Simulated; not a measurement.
# CO2: geometry relaxation

- system: CO2
- method: RKS PBE0-D4/def2-TZVP

Figures and captions count atoms from 1; the log counts them from 0 in places.

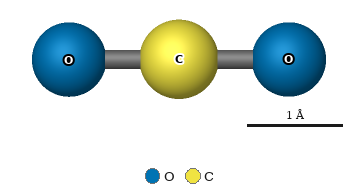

Fig. 1: The structure as given in the input (ball-and-stick view, seen on its broad side). Bond lengths as drawn: C–O 1.16 Å.

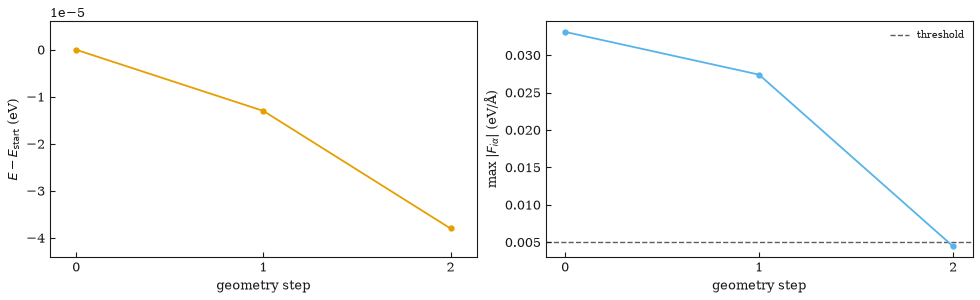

Fig. 2: Progress of the relaxation, step by step (the first geometry is step 0 here and step 1 in the log). The atoms keep their places after the best rigid fit (all moves are under 0.005 Å). The energy falls by next to nothing (0.0 eV) in 2 geometry steps. The largest force component goes from 0.033 to 0.0044 eV/Å.

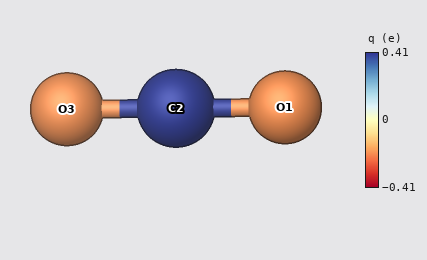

Fig. 3: Mulliken charges, as the colour of each atom (ball-and-stick view, seen on its broad side; atoms are numbered from 1 in the order of the input; Mulliken charges depend strongly on the basis). By element: O −0.20 and C +0.39 e.

The input and output of the run follow.

## The input
```yaml
crystal:
  periodic: [false, false, false]
  atoms:
    - {symbol: O, position_ang: [0.315232, -1.148824, -1.501862]}
    - {symbol: C, position_ang: [0.011211, -0.033233, -1.472868]}
    - {symbol: O, position_ang: [-0.292968, 1.082562, -1.448277]}
basis:
  gaussian: {orbitals: def2-TZVP}
hamiltonian: {xc: pbe0, dispersion: d4}
relax: {f_tol: 0.005, max_steps: 200}
```

Run as:
```bash
dft run in.yaml --threads 4 --pin off --events-out ev --progress --plain --max-ram 9574MiB
```

## What the program printed
```
Functional definition: PBE0
  name "PBE0"
  cite "Adamo & Barone, J. Chem. Phys. 110, 6158 (1999) doi:10.1063/1.478522"
  cite "Perdew, Burke & Ernzerhof, Phys. Rev. Lett. 77, 3865 (1996) doi:10.1103/PhysRevLett.77.3865"
  parent pbe
  parameter a = 0.25
  parameter kappa = 0.804
  parameter beta = 0.06672455060314922
  exchange = (1 - a)*pbe_x(kappa = kappa, mu = beta*pi^2/3) + a*exact_x
  correlation = pbe_c(beta = beta)
482 factors; their error is unknown
mean field evaluation 1: about -5125.1484 eV, gradient 4.7e1 eV
mean field evaluation 2: about -5121.0905 eV, gradient 6.9e1 eV
mean field evaluation 4: about -5128.4135 eV, gradient 7.2e-1 eV
mean field evaluation 8: about -5128.4364 eV, gradient 5.8e-2 eV
mean field -5128.43639332 eV, -188.4665612753 hartree, gradient 1.7e-5 eV, S^2 0.000000; 0 other end points of the search recorded, 0 dependent functions left out
the calculation of the forces begins
reference -5128.43640824 eV, -188.4665618237 hartree; 11, 11 occupied and 82, 82 virtual orbitals, 482 factors
relax step   1: F+E_penalty+E_count = -5128.45814485 eV  Δ(F+E_penalty+E_count) = +0.000e0 eV  max|allowed force component| = 3.311e-2 eV/Å  Δτ_max = 0.0000 Å  (24 SCF iters, accepted)
these checks for a lower state are left out or cut short: starts, cluster_reference, orbital_swaps, neighbouring_geometries, increment
482 factors; their error is unknown
mean field evaluation 16: about -5128.4144 eV, gradient 3.7e-5 eV
mean field -5128.43640668 eV, -188.4665617663 hartree, gradient 2.6e-5 eV, S^2 0.000000; 0 other end points of the search recorded, 0 dependent functions left out
the calculation of the forces begins
reference -5128.43642160 eV, -188.4665623148 hartree; 11, 11 occupied and 82, 82 virtual orbitals, 482 factors
relax step   2: F+E_penalty+E_count = -5128.45815804 eV  Δ(F+E_penalty+E_count) = -1.319e-5 eV  max|allowed force component| = 2.740e-2 eV/Å  Δτ_max = 0.0003 Å  (30 SCF iters, accepted)
these checks for a lower state are left out or cut short: starts, cluster_reference, orbital_swaps, neighbouring_geometries, increment
482 factors; their error is unknown
mean field -5128.43643126 eV, -188.4665626698 hartree, gradient 2.3e-5 eV, S^2 0.000000; 0 other end points of the search recorded, 0 dependent functions left out
the calculation of the forces begins
reference -5128.43644619 eV, -188.4665632183 hartree; 11, 11 occupied and 82, 82 virtual orbitals, 482 factors
relax step   3: F+E_penalty+E_count = -5128.45818269 eV  Δ(F+E_penalty+E_count) = -2.466e-5 eV  max|allowed force component| = 4.449e-3 eV/Å  Δτ_max = 0.0013 Å  (29 SCF iters, accepted)
482 factors; their error is unknown
mean field evaluation 32: about -5128.4145 eV, gradient 3.5e-5 eV
mean field -5128.43643126 eV, -188.4665626698 hartree, gradient 2.2e-5 eV, S^2 0.000000; 1 other end points of the search recorded, 0 dependent functions left out
the calculation of the forces begins
reference -5128.43644619 eV, -188.4665632183 hartree; 11, 11 occupied and 82, 82 virtual orbitals, 482 factors
Total energy: -5128.45819762 eV, -188.4673625686 hartree
Atom 0 at     0.315272    -1.148906    -1.501099 Å, force     0.000824    -0.003082    -0.000762 eV/Å
Atom 1 at     0.011155    -0.033159    -1.474396 Å, force     0.000404    -0.001366     0.001344 eV/Å
Atom 2 at    -0.292952     1.082570    -1.447512 Å, force    -0.001228     0.004448    -0.000581 eV/Å
Dipole moment:    -0.000006     0.000018    -0.000049 e Å
```

## Trajectory as extended XYZ (Å, eV, eV/Å), 3 frames, from step=1 to step=3
```
3
Properties=species:S:1:pos:R:3:forces:R:3 step=1 energy=-5128.45814
O     0.3152   -1.1488   -1.5019    0.0046  -0.0154   0.0163
C     0.0112   -0.0332   -1.4729   -0.0044   0.0133  -0.0331
O    -0.2930    1.0826   -1.4483   -0.0002   0.0021   0.0168
3
Properties=species:S:1:pos:R:3:forces:R:3 step=2 energy=-5128.45816
O     0.3153   -1.1489   -1.5017    0.0008  -0.0016   0.0137
C     0.0112   -0.0332   -1.4731   -0.0013   0.0025  -0.0274
O    -0.2930    1.0826   -1.4481    0.0006  -0.0009   0.0137
3
Properties=species:S:1:pos:R:3:forces:R:3 step=3 energy=-5128.45818
O     0.3153   -1.1489   -1.5011    0.0008  -0.0031  -0.0008
C     0.0112   -0.0332   -1.4744    0.0004  -0.0014   0.0013
O    -0.2930    1.0826   -1.4475   -0.0012   0.0044  -0.0006
```

## Summary

- outcome: converged
- total energy: −5128.4582 eV
- mean-field energy: −5128.4364 eV
- dispersion energy: −0.0218 eV
- SCF solution under orbital rotations: stable
- largest force (length of the vector) at the end: 0.005 eV/Å
- dipole moment: 0.00 D
- hardware: 4 threads of Arm Neoverse V1, 23 GiB of memory available, shared host
- wall time: 1.4 s (CPU time 4.7 s)
- peak memory: 0.43 GiB
